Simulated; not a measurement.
# BP (F-43m): Zr_B, q = −1

How does the lattice of BP (F-43m) respond to Zr_B at charge −1, and which states lie at the filling edge? The model is a cell of 54 host atoms with 1 B taken out and 1 Zr put in.

Main program and level: unnamed code; plane-wave PAW DFT, r2SCAN; relaxation and single points of a defect supercell at fixed charge in a uniform background.

## Step 1: Starting point

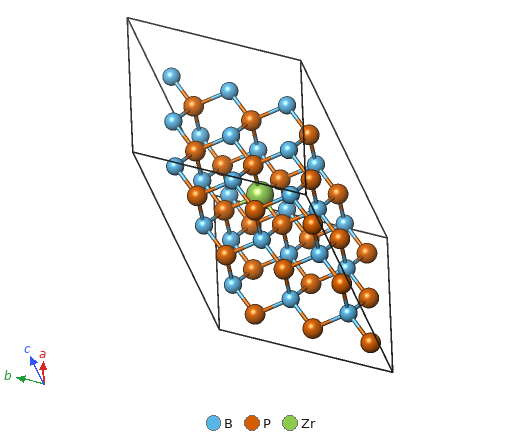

The starting structure, seen from a free direction (boron blue, phosphorus orange, zirconium green).

The cell holds 54 atoms: 26 B, 27 P and 1 Zr. Cell: a = 9.623 Å, b = 9.623 Å, c = 9.623 Å, α = 60.0°, β = 60.0°, γ = 60.0°. It derives from BP (space group F-43m). Nearest the centre at fractional (0.667, 0.333, 0.667): Zr47 at 0.00 Å, P22 at 1.96 Å, P40 at 1.96 Å, P24 at 1.96 Å, P28 at 1.96 Å, B41 at 3.21 Å, B35 at 3.21 Å, B29 at 3.21 Å. The cell carries charge −1.

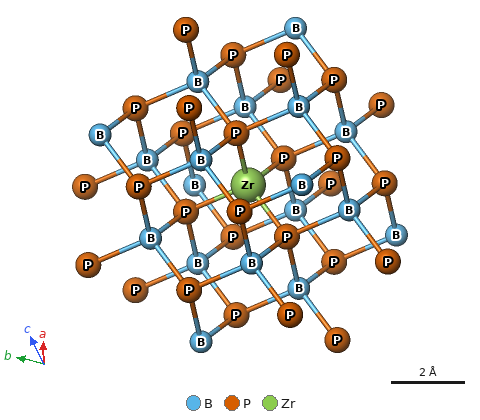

The atoms within 5 Å of the centre.

The host's dielectric constants go in as inputs: 9.31 for the electrons alone, 9.42 with the ions, computed on the host (DFPT, PBEsol, on the r2SCAN cell), and a cell off the functional's own equilibrium shifts the ionic part.

The cell's shortest repeat is 9.6 Å.

Spin is on, and the cell's moment is fixed at 2 μB.

## Step 2: Relaxing the atoms, r2SCAN

Each atom starts 0.05 Å or so off its site in a random direction: a symmetric start keeps its symmetry, and would miss off-centre moves and Jahn–Teller distortions. Forces are taken on a 2×2×2 shifted mesh. The cell holds 1 electron more than the neutral one, with a uniform background that keeps it neutral on the whole. The moment is locked at 2 μB to get this spin state; other moments, where tried, are runs of their own.

Input file qm1_M2.relax/input.yaml:

```yaml
crystal:
  lattice:
    - [0.0, 6.80455623, 6.80455623]
    - [6.80455623, 0.0, 6.80455623]
    - [6.80455623, 6.80455623, 0.0]
  atoms:
    - { symbol: B, position: [0.0, 0.0, 0.0] }
    - { symbol: P, position: [0.25, 0.25, 0.25] }
    - { symbol: B, position: [0.0, 0.0, 0.33333333] }
    - { symbol: P, position: [0.25, 0.25, 0.58333333] }
    - { symbol: B, position: [0.0, 0.0, 0.66666667] }
    - { symbol: P, position: [0.25, 0.25, 0.91666667] }
    - { symbol: B, position: [0.0, 0.33333333, 0.0] }
    - { symbol: P, position: [0.25, 0.58333333, 0.25] }
    - { symbol: B, position: [0.0, 0.33333333, 0.33333333] }
    - { symbol: P, position: [0.25, 0.58333333, 0.58333333] }
    - { symbol: B, position: [0.0, 0.33333333, 0.66666667] }
    - { symbol: P, position: [0.25, 0.58333333, 0.91666667] }
    - { symbol: B, position: [0.0, 0.66666667, 0.0] }
    - { symbol: P, position: [0.25, 0.91666667, 0.25] }
    - { symbol: B, position: [0.0, 0.66666667, 0.33333333] }
    - { symbol: P, position: [0.25, 0.91666667, 0.58333333] }
    - { symbol: B, position: [0.0, 0.66666667, 0.66666667] }
    - { symbol: P, position: [0.25, 0.91666667, 0.91666667] }
    - { symbol: B, position: [0.33333333, 0.0, 0.0] }
    - { symbol: P, position: [0.58333333, 0.25, 0.25] }
    - { symbol: B, position: [0.33333333, 0.0, 0.33333333] }
    - { symbol: P, position: [0.58333333, 0.25, 0.58333333] }
    - { symbol: B, position: [0.33333333, 0.0, 0.66666667] }
    - { symbol: P, position: [0.58333333, 0.25, 0.91666667] }
    - { symbol: B, position: [0.33333333, 0.33333333, 0.0] }
    - { symbol: P, position: [0.58333333, 0.58333333, 0.25] }
    - { symbol: B, position: [0.33333333, 0.33333333, 0.33333333] }
    - { symbol: P, position: [0.58333333, 0.58333333, 0.58333333] }
    - { symbol: B, position: [0.33333333, 0.33333333, 0.66666667] }
    - { symbol: P, position: [0.58333333, 0.58333333, 0.91666667] }
    - { symbol: B, position: [0.33333333, 0.66666667, 0.0] }
    - { symbol: P, position: [0.58333333, 0.91666667, 0.25] }
    - { symbol: B, position: [0.33333333, 0.66666667, 0.33333333] }
    - { symbol: P, position: [0.58333333, 0.91666667, 0.58333333] }
    - { symbol: B, position: [0.33333333, 0.66666667, 0.66666667] }
    - { symbol: P, position: [0.58333333, 0.91666667, 0.91666667] }
    - { symbol: B, position: [0.66666667, 0.0, 0.0] }
    - { symbol: P, position: [0.91666667, 0.25, 0.25] }
    - { symbol: B, position: [0.66666667, 0.0, 0.33333333] }
    - { symbol: P, position: [0.91666667, 0.25, 0.58333333] }
    - { symbol: B, position: [0.66666667, 0.0, 0.66666667] }
    - { symbol: P, position: [0.91666667, 0.25, 0.91666667] }
    - { symbol: B, position: [0.66666667, 0.33333333, 0.0] }
    - { symbol: P, position: [0.91666667, 0.58333333, 0.25] }
    - { symbol: B, position: [0.66666667, 0.33333333, 0.33333333] }
    - { symbol: P, position: [0.91666667, 0.58333333, 0.58333333] }
    - { symbol: Zr, position: [0.66666667, 0.33333333, 0.66666667] }
    - { symbol: P, position: [0.91666667, 0.58333333, 0.91666667] }
    - { symbol: B, position: [0.66666667, 0.66666667, 0.0] }
    - { symbol: P, position: [0.91666667, 0.91666667, 0.25] }
    - { symbol: B, position: [0.66666667, 0.66666667, 0.33333333] }
    - { symbol: P, position: [0.91666667, 0.91666667, 0.58333333] }
    - { symbol: B, position: [0.66666667, 0.66666667, 0.66666667] }
    - { symbol: P, position: [0.91666667, 0.91666667, 0.91666667] }
  host:
    repeats: [3, 3, 3]
    atoms:
      - { symbol: B, position: [0.0, 0.0, 0.0] }
      - { symbol: P, position: [0.75, 0.75, 0.75] }
total_charge: -1
basis:
  ecutwfc: 500
  xc_grid: 2
hamiltonian:
  xc: r2scan
  pseudopotentials: { kind: paw, paw: { folder: soft_1 } }
kpoints:
  mp_grid: { grid: [2, 2, 2], shift: [0.5, 0.5, 0.5] }
magnetization:
  spin_polarized: true
  initial_magnetization: 2
  spin_locking: { lock_magnetization: hard }
scf:
  occupations: { method: fixed }
  max_iter: 80
output:
  forces: true
  charged_corrections:
    epsilon: 9.31
    static_epsilon: 9.42
    defect_position: [0.666667, 0.333333, 0.666667]
relax:
  f_tol: 0.02
  max_steps: 80
  random_displacement: { amplitude: 0.05, seed: 9623 }
checkpoint:
  write: "../qm1_M2.relax.run"
  compress: false
  write_wavefunctions: true
  write_every: 100000
```

Launch:

```console
> dft run input.yaml --threads 4 --pin off --max-ram 7536MiB --backend cpu --events-out ev --progress --plain --runs-dir out
```

Numbers of over 12 decimals in the logs are rounded to 6 here.

The log of the run:

```text
[... repeated set-up lines and file paths are left out, and long positions are rounded to six places ...]
Warning: This run holds its total moment fixed (magnetization.spin_locking.lock_magnetization: hard) and mixes its density by anderson or broyden (scf.mixing.algorithm, typed or taken by auto). [...]
Engine: dft, aarch64-unknown-linux-gnu
Pseudopotentials: kind: paw
Pseudopotential: B, paw, valence charge 3, recommended cutoff 500 eV (meta_gga), soft_1/B.paw
Pseudopotential: P, paw, valence charge 5, recommended cutoff 500 eV (meta_gga), soft_1/P.paw
Pseudopotential: Zr, paw, valence charge 12, recommended cutoff 500 eV (meta_gga), soft_1/Zr.paw
Functional definition: r2SCAN
  parameter k0 = 0.174
  parameter k1 = 0.065
  parameter a1 = 4.9479
  exchange = r2scan_x(k0 = k0, k1 = k1, a1 = a1)
  correlation = r2scan_c
Crystal: 54 atoms, lattice volume = 630.129 Å³
Basis set: ecut = 500 eV, 16049 PW (Γ), exchange–correlation on 144×144×144 points (8 copies of the dense FFT grid, shifted against one another)
Bands: 168, of which v1, the nominal top of the filled ones, is band 113 counted from 1 (112 counted from 0)
Symmetry: 1 space group operations
k-points: 4 of 8 (time reversal used)
Non-local potential: B, projectors of the file, l = 0: 2, l = 1: 2, l = 2: 1
Non-local potential: P, projectors of the file, l = 0: 2, l = 1: 2, l = 2: 1
Non-local potential: Zr, projectors of the file, l = 0: 3, l = 1: 2, l = 2: 2, l = 3: 1
PAW form: soft (Blöchl's): semilocal exchange-correlation on the pseudo side does not see the compensation charge
PAW frozen core: B, regenerated for the run's functional (the file was generated under x = pbe(κ = 0.804, μ = 0.219515), c = pbe(β = 0.066725))
PAW frozen core: P, regenerated for the run's functional (the file was generated under x = pbe(κ = 0.804, μ = 0.219515), c = pbe(β = 0.066725))
PAW frozen core: Zr, regenerated for the run's functional (the file was generated under x = pbe(κ = 0.804, μ = 0.219515), c = pbe(β = 0.066725))
PAW one-centre angular grid: B, 302 points (default); XC on 223 of its mesh's 2233 points in the sphere
PAW one-centre angular grid: P, 302 points (default); XC on 160 Gauss nodes
PAW one-centre angular grid: Zr, 590 points (default); XC on 160 Gauss nodes
Initial density: superposition of atomic densities (chi_scale 0.1, normalization cell, long waves kept (reshape's long-wave potential 0.12 eV rms))
Starting moments: Σ|m| = 2 μB on 54 of 54 sites
Initial wavefunctions: pseudopotential atomic-orbital guess
Functional: x = r2scan, c = r2scan; τ floored in thin density (d = 2e-4 eV/Å³)
SCF iter   1: F=—  HF=-28783.444357 eV  |F-HF|=—  |Δ(HF+E_count)|=         —  Δρ=4.90e-2 (↑4.90e-2 ↓4.79e-2)  dr2=1.38e2  dr2_τ=2.05e0  dr2_m=1.36e-2  M=2.000 μB ∫|m|=2.000 μB  β_m=1.20  ethr=3.10e-3  ⟨swp⟩=6.0  Hψ=5242  notcnv=0  defer=408
preconditioner: auto → Resta (q_TF=auto, 2.300 Å⁻¹)  ε∞=4.6  [insulator: Δε(μ)=0.096 eV  Ē_g=11.478 eV  n_scr=136 (ndim 8)  ℏωp=21.8 eV  f_vac=0.000  ε∞_Penn≈4.6]
spin=Collinear: Resta preconditioning applied to the charge; magnetization (m = ρ↑ − ρ↓) channel mixes plain (no charge-response kernel on spin).
SCF iter   2: F=—  HF=-28764.315605 eV  |F-HF|=—  |Δ(HF+E_count)|=    1.91e1  Δρ=3.13e-2 (↑3.13e-2 ↓3.08e-2)  dr2=2.89e1  dr2_τ=3.38e-1  dr2_m=1.89e-1  M=2.000 μB ∫|m|=2.196 μB  β_m=1.20  ethr=3.10e-3  ⟨swp⟩=4.9  Hψ=2533  notcnv=0  defer=423  κ⁻¹=1.0e0(r=1)
SCF iter   3: F=—  HF=-28761.737756 eV  |F-HF|=—  |Δ(HF+E_count)|=    2.58e0  Δρ=1.85e-2 (↑1.83e-2 ↓1.85e-2)  dr2=8.30e0  dr2_τ=3.48e-2  dr2_m=4.65e-2  M=2.000 μB ∫|m|=2.245 μB  β_m=1.20  ethr=3.10e-3  ⟨swp⟩=3.2  Hψ=2214  notcnv=0  defer=419  κ⁻¹=5.9e-2(r=2)
SCF iter   4: F=—  HF=-28760.882750 eV  |F-HF|=—  |Δ(HF+E_count)|=   8.55e-1  Δρ=7.84e-3 (↑7.57e-3 ↓7.84e-3)  dr2=1.47e0  dr2_τ=5.63e-3  dr2_m=1.28e-2  M=2.000 μB ∫|m|=2.256 μB  β_m=1.20  ethr=3.10e-3  ⟨swp⟩=3.9  Hψ=2178  notcnv=0  defer=421  κ⁻¹=1.3e-2(r=3)
SCF iter   5: F=—  HF=-28760.836464 eV  |F-HF|=—  |Δ(HF+E_count)|=   4.63e-2  Δρ=3.18e-3 (↑3.04e-3 ↓3.18e-3)  dr2=2.76e-1  dr2_τ=1.64e-3  dr2_m=1.79e-3  M=2.000 μB ∫|m|=2.148 μB  β_m=1.20  ethr=6.52e-4  ⟨swp⟩=2.6  Hψ=2164  notcnv=0  defer=423  κ⁻¹=1.8e-3(r=4)
SCF iter   6: F=—  HF=-28760.840871 eV  |F-HF|=—  |Δ(HF+E_count)|=   4.41e-3  Δρ=1.30e-3 (↑1.30e-3 ↓1.28e-3)  dr2=4.75e-2  dr2_τ=3.02e-4  dr2_m=2.07e-4  M=2.000 μB ∫|m|=2.146 μB  β_m=1.20  ethr=1.22e-4  ⟨swp⟩=3.2  Hψ=1946  notcnv=0  defer=424  κ⁻¹=3.8e-4(r=5)
SCF iter   7: F=—  HF=-28760.842645 eV  |F-HF|=—  |Δ(HF+E_count)|=   1.77e-3  Δρ=6.89e-4 (↑5.77e-4 ↓6.89e-4)  dr2=5.66e-3  dr2_τ=1.64e-4  dr2_m=5.72e-4  M=2.000 μB ∫|m|=2.168 μB  β_m=1.20  ethr=2.10e-5  ⟨swp⟩=3.0  Hψ=1943  notcnv=0  defer=424  κ⁻¹=5.6e-5(r=6)
SCF iter   8: F=—  HF=-28760.845256 eV  |F-HF|=—  |Δ(HF+E_count)|=   2.61e-3  Δρ=3.34e-4 (↑3.34e-4 ↓3.32e-4)  dr2=1.39e-3  dr2_τ=4.01e-5  dr2_m=5.14e-6  M=2.000 μB ∫|m|=2.161 μB  β_m=1.20  ethr=2.51e-6  ⟨swp⟩=2.9  Hψ=2231  notcnv=0  defer=424  κ⁻¹=1.0e-5(r=7)
SCF iter   9: F=—  HF=-28760.845886 eV  |F-HF|=—  |Δ(HF+E_count)|=   6.29e-4  Δρ=1.76e-4 (↑1.76e-4 ↓1.76e-4)  dr2=3.63e-4  dr2_τ=1.02e-5  dr2_m=9.98e-6  M=2.000 μB ∫|m|=2.157 μB  β_m=1.20  ethr=6.13e-7  ⟨swp⟩=2.0  Hψ=2014  notcnv=0  defer=424  κ⁻¹=2.2e-6(r=8)
SCF iter  10: F=—  HF=-28760.846173 eV  |F-HF|=—  |Δ(HF+E_count)|=   2.87e-4  Δρ=3.04e-5 (↑3.02e-5 ↓3.04e-5)  dr2=1.67e-5  dr2_τ=1.88e-7  dr2_m=6.33e-7  M=2.000 μB ∫|m|=2.157 μB  β_m=1.20  ethr=1.61e-7  ⟨swp⟩=2.5  Hψ=1871  notcnv=0  defer=424  κ⁻¹=8.6e-7(r=8)
SCF iter  11: F=-28760.846175 eV  HF=-28760.846178 eV  |F-HF|=3.07e-6  |Δ(HF+E_count)|=   5.24e-6  Δρ=1.53e-5 (↑1.51e-5 ↓1.53e-5)  dr2=5.28e-6  dr2_τ=8.26e-8  dr2_m=4.67e-8  M=2.000 μB ∫|m|=2.158 μB  ethr=4.42e-9  ⟨swp⟩=4.5  Hψ=3582  notcnv=0
SCF 1 converged in 11 iterations: F = -28760.846175 eV  dr2 = 5.28e-6
  greatest PAW one-centre occupation: 1.009 electrons in one spin orbital (limit 2), on the Zr atom at site 46 (counted from 0), in its partial waves of l = 0
relax step   1: F+E_penalty+E_count = -28760.84617514 eV  Δ(F+E_penalty+E_count) = +0.000e0 eV  max|allowed force component| = 1.077e1 eV/Å  Δτ_max = 0.0000 Å  (11 SCF iters, dr2 threshold 1.00e-5 eV, accepted)
[... the SCF cycles and remarks between the steps are left out from here to the last step ...]
relax step   2: F+E_penalty+E_count = -28768.49392012 eV  Δ(F+E_penalty+E_count) = -7.648e0 eV  max|allowed force component| = 4.279e0 eV/Å  Δτ_max = 0.1949 Å  (8 SCF iters, dr2 threshold 1.00e-4 eV, accepted)
[...]
SCF iter   2: F=—  HF=-28772.094974 eV  |F-HF|=—  |Δ(HF+E_count)|=   1.02e-4  Δρ=9.31e-5 (↑9.31e-5 ↓9.31e-5)  dr2=1.50e-4  dr2_τ=3.09e-7  dr2_m=3.70e-8  M=2.000 μB ∫|m|=2.117 μB  β_m=1.20  ethr=1.27e-7  ⟨swp⟩=2.5  Hψ=2336  notcnv=0  defer=424  κ⁻¹=1.0e0(r=1)
SCF iter   3: F=—  HF=-28772.094964 eV  |F-HF|=—  |Δ(HF+E_count)|=   9.76e-6  Δρ=4.26e-5 (↑4.24e-5 ↓4.26e-5)  dr2=2.77e-5  dr2_τ=6.61e-8  dr2_m=1.54e-8  M=2.000 μB ∫|m|=2.117 μB  β_m=1.20  ethr=6.63e-8  ⟨swp⟩=3.0  Hψ=1754  notcnv=0  defer=422  κ⁻¹=2.7e-1(r=2)
SCF iter   4: F=—  HF=-28772.094740 eV  |F-HF|=—  |Δ(HF+E_count)|=   2.24e-4  Δρ=1.13e-5 (↑1.13e-5 ↓1.12e-5)  dr2=2.58e-6  dr2_τ=6.57e-9  dr2_m=6.38e-9  M=2.000 μB ∫|m|=2.117 μB  β_m=1.20  ethr=1.22e-8  ⟨swp⟩=3.0  Hψ=1846  notcnv=0  defer=422  κ⁻¹=7.2e-3(r=3)
SCF iter   5: F=—  HF=-28772.094740 eV  |F-HF|=—  |Δ(HF+E_count)|=   3.84e-7  Δρ=4.07e-6 (↑4.02e-6 ↓4.07e-6)  dr2=2.94e-7  dr2_τ=1.35e-9  dr2_m=2.47e-9  M=2.000 μB ∫|m|=2.117 μB  β_m=1.20  ethr=1.14e-9  ⟨swp⟩=2.0  Hψ=1853  notcnv=0  defer=422  κ⁻¹=7.5e-4(r=4)
SCF iter   6: F=—  HF=-28772.094740 eV  |F-HF|=—  |Δ(HF+E_count)|=   9.49e-8  Δρ=1.95e-6 (↑1.90e-6 ↓1.95e-6)  dr2=6.06e-8  dr2_τ=4.16e-10  dr2_m=6.96e-10  M=2.000 μB ∫|m|=2.117 μB  β_m=1.20  ethr=4.42e-11  ⟨swp⟩=5.0  Hψ=3623  notcnv=0  κ⁻¹=2.7e-4(r=5)
SCF iter   7: F=-28772.094740 eV  HF=-28772.094740 eV  |F-HF|=4.69e-9  |Δ(HF+E_count)|=   2.48e-8  Δρ=9.85e-7 (↑9.85e-7 ↓9.67e-7)  dr2=1.89e-8  dr2_τ=9.13e-11  dr2_m=8.84e-11  M=2.000 μB ∫|m|=2.117 μB  ethr=2.68e-11  ⟨swp⟩=3.5  Hψ=3198  notcnv=0
SCF 14 converged in 7 iterations: F = -28772.094740 eV  dr2 = 1.89e-8
relax step  14: F+E_penalty+E_count = -28772.09474043 eV  Δ(F+E_penalty+E_count) = -2.904e-4 eV  max|allowed force component| = 6.289e-3 eV/Å  Δτ_max = 0.0032 Å  (7 SCF iters, accepted)
NSCF: frozen V_eff on 4 k-points
the band table was solved once a step of the walk had ended and its energy, with any forces and stress, was formed, with the checks that follow a solve (7994 applications of the Hamiltonian). They found nothing against the state; [...]
iter 1 solved again at ethr=8.37e-12 eV; its pass at ethr=3.10e-3 eV (dr2=1.89e-8 eV) is discarded
SCF iter   1: F=—  HF=-28772.094740 eV  |F-HF|=—  |Δ(HF+E_count)|=         —  Δρ=9.84e-7 (↑9.84e-7 ↓9.66e-7)  dr2=1.89e-8  dr2_τ=9.13e-11  dr2_m=8.85e-11  M=2.000 μB ∫|m|=2.117 μB  β_m=1.20  ethr=8.37e-12  ⟨swp⟩=1.0  Hψ=3760  notcnv=0
SCF iter   2: F=-28772.094740 eV  HF=-28772.094740 eV  |F-HF|=4.44e-9  |Δ(HF+E_count)|=   3.47e-9  Δρ=7.32e-7 (↑7.32e-7 ↓7.30e-7)  dr2=9.63e-9  dr2_τ=4.74e-11  dr2_m=5.03e-12  M=2.000 μB ∫|m|=2.117 μB  ethr=8.35e-12  ⟨swp⟩=3.0  Hψ=2318  notcnv=0
SCF 15 converged in 2 iterations: F = -28772.094740 eV  dr2 = 9.63e-9
NSCF: frozen V_eff on 4 k-points
the band table was solved once a step of the walk had ended and its energy, with any forces and stress, was formed, with the checks that follow a solve (4972 applications of the Hamiltonian). They found nothing against the state; [...]
SCF converged after 2 iterations
Stability not checked: this state was not tested for a lower state beside it, because the mixer in use, unlike msr1, does not test its closes by its own steps (another_mixer; see scf.mixing.algorithm and scf.lower_state_search)
Magnetization: 2.0000 μB (114.0000 up, 112.0000 down)
Absolute magnetization: 2.1210 μB (∫|ρ↑−ρ↓|, with the PAW one-centre terms)
Spin contamination: 0.0104 ħ² per cell (⟨S²⟩ above its minimum at these occupations)
Per-site moments (μB) at R_I (Å): [(0.00127249, 0.809142), (0.00397982, 0.795951), (0.00483791, 0.809421), [... 51 left out ...]
Free energy (F): -28772.094740 eV
Harris-Foulkes:  -28772.094740 eV  (|F-HF|=4.44e-9)
Internal energy: -28772.094740 eV  (E = F + TS)
E sigma→0 (E₀):  -28772.094740 eV
Fermi energy:    11.083619 (↑ 11.243530, ↓ 9.838174) eV
--- Per-component energies (eV) ---
  E_band       = 457.463201
  E_kinetic    = 3578.326192
  E_local      = -2463.568562  (includes V_loc(G=0)·N_el)
  E_nonlocal   = 1125.175333
  E_hartree    = 790.267382
  E_xc         = -2879.537011
  E_vxc        = -3135.407469  (∫ρ·V_xc dr)
  E_paw        = -20336.842411  (= ΣΔE_a)
  E_vpaw       = -373.007990  (= ΣTr[D̂ρ^β])
  E_aug_tail   = -0.000003  (compensation charges beyond the density's cutoff)
  E_vtau       = 145.411462  (kinetic-family band-sum trace: ∫τ·v_τ [+ j·A + Jᵃ·Aᵃ] dr)
  E_ewald      = -8582.818680
  E_core_change = -3.096980  (= ΣΔE_core)
  E_smearing   = -0.000000  (= −TS)
  E_closure    = 0.000000  (closes the sum)
  E_deformation_potential = -16.848559  (in the stress; not in F)
  Σ components = -28772.094740   (vs F -28772.094740, Δ=0.00e0)
--- Forces (eV/Å), atoms counted from 1 ---
  atom   1  B     -0.00163627     0.00001143     0.00065661
  atom   2  P     -0.00191616     0.00275856     0.00569690
  [... 19 atoms left out ...]
  atom  22  P      0.00294528    -0.00210247    -0.00267329
  [... 1 atom left out ...]
  atom  24  P      0.00128609    -0.00104383    -0.00039856
  atom  25  B     -0.00219663    -0.00128629     0.00044493
  [... 2 atoms left out ...]
  atom  28  P      0.00091206    -0.00003673    -0.00159209
  atom  29  B      0.00215828     0.00059799     0.00045508
  [... 5 atoms left out ...]
  atom  35  B     -0.00227641     0.00025082    -0.00141708
  [... 4 atoms left out ...]
  atom  40  P      0.00338251    -0.00210861    -0.00196875
  atom  41  B      0.00172439    -0.00026083    -0.00128879
  [... 3 atoms left out ...]
  atom  45  B      0.00165848    -0.00106289    -0.00028593
  [... 1 atom left out ...]
  atom  47  Zr    -0.00146073     0.00621559     0.00473259
  [... 7 atoms left out ...]
  max |Σ_I F_I| component: 5.49e-3 eV/Å
--- Charged-cell corrections in eV (Makov–Payne, q = -1.000 e, ε = 9.420) ---
  F (periodic)     = -28772.094740  (uncorrected; the corrections below are reported, never added to it)
  E_corr1          = +0.257494  (monopole, q²α_M/2εL)
  F Makov-Payne    = -28771.837246  (F + E_corr1; no measured alignment; for a localised charge, not one spread in a band: unchecked)
  no potential alignment in this run, which stands beside a crystal: run the host's input off dft write-host-input, and read the two finished runs by dft place-levels (neither reads a slab, a wire or a sheet, whose cell leaves a vacuum)
--- Band table (eV; the first three rows and the last of 8) ---
  k-point 0 ↑: bands = ["-39.5261", "-17.3084", "-17.1842", "-17.1833", [... 160 left out ...] "16.1465", "16.3219", "16.3445", "16.6826"]
  k-point 1 ↑: bands = ["-39.5261", "-17.3084", "-17.1842", "-17.1833", [... 160 left out ...] "15.9729", "16.0922", "16.1255", "16.2338"]
  [... further k-points left out ...]
--- Relaxed structure (14 steps of the walk, 14 accepted, 0 SCFs on fresh bases) ---
  F+E_penalty+E_count = -28772.09474043 eV   max|allowed force component| = 6.289e-3 eV/Å
  atoms:
    - { symbol: B, position: [0.000684, 0.001417, 0.002165] }
    - { symbol: P, position: [0.249681, 0.252404, 0.250104] }
    [... 19 atoms left out ...]
    - { symbol: P, position: [0.539408, 0.205754, 0.539942] }
    [... 1 atom left out ...]
    - { symbol: P, position: [0.580542, 0.246582, 0.930903] }
    - { symbol: B, position: [0.333799, 0.333054, 0.004536] }
    [... 2 atoms left out ...]
    - { symbol: P, position: [0.580505, 0.597304, 0.580626] }
    - { symbol: B, position: [0.325908, 0.337909, 0.672046] }
    [... 5 atoms left out ...]
    - { symbol: B, position: [0.333846, 0.670401, 0.667194] }
    [... 4 atoms left out ...]
    - { symbol: P, position: [0.944657, 0.245326, 0.579693] }
    - { symbol: B, position: [0.669426, -0.011267, 0.673383] }
    [... 3 atoms left out ...]
    - { symbol: B, position: [0.669308, 0.339263, 0.322725] }
    [... 1 atom left out ...]
    - { symbol: Zr, position: [0.654021, 0.296267, 0.629276] }
    [... 7 atoms left out ...]
```

Elapsed: 16 min, on 4 threads of Arm Neoverse V1, shared host; peak memory 3.7 GiB.

(Part 1 of 2 ends here.)

[Logs are printed without paths, hosts, clocks, repeated set-up lines and the standing remarks that a program may print on its own settings, such as how far it seeks lower states.]

[Hosts, paths, dates, database ids (printed as entryN), source tags and the programs' standing remarks are cut or masked in the printed files.]

[A defect's name tells the site on which it was built; relaxed atoms can leave that site.]

[For some hosts the program warned that the k-mesh of the response run may be too coarse for force constants and the static dielectric constant; such warnings are not shown here.]
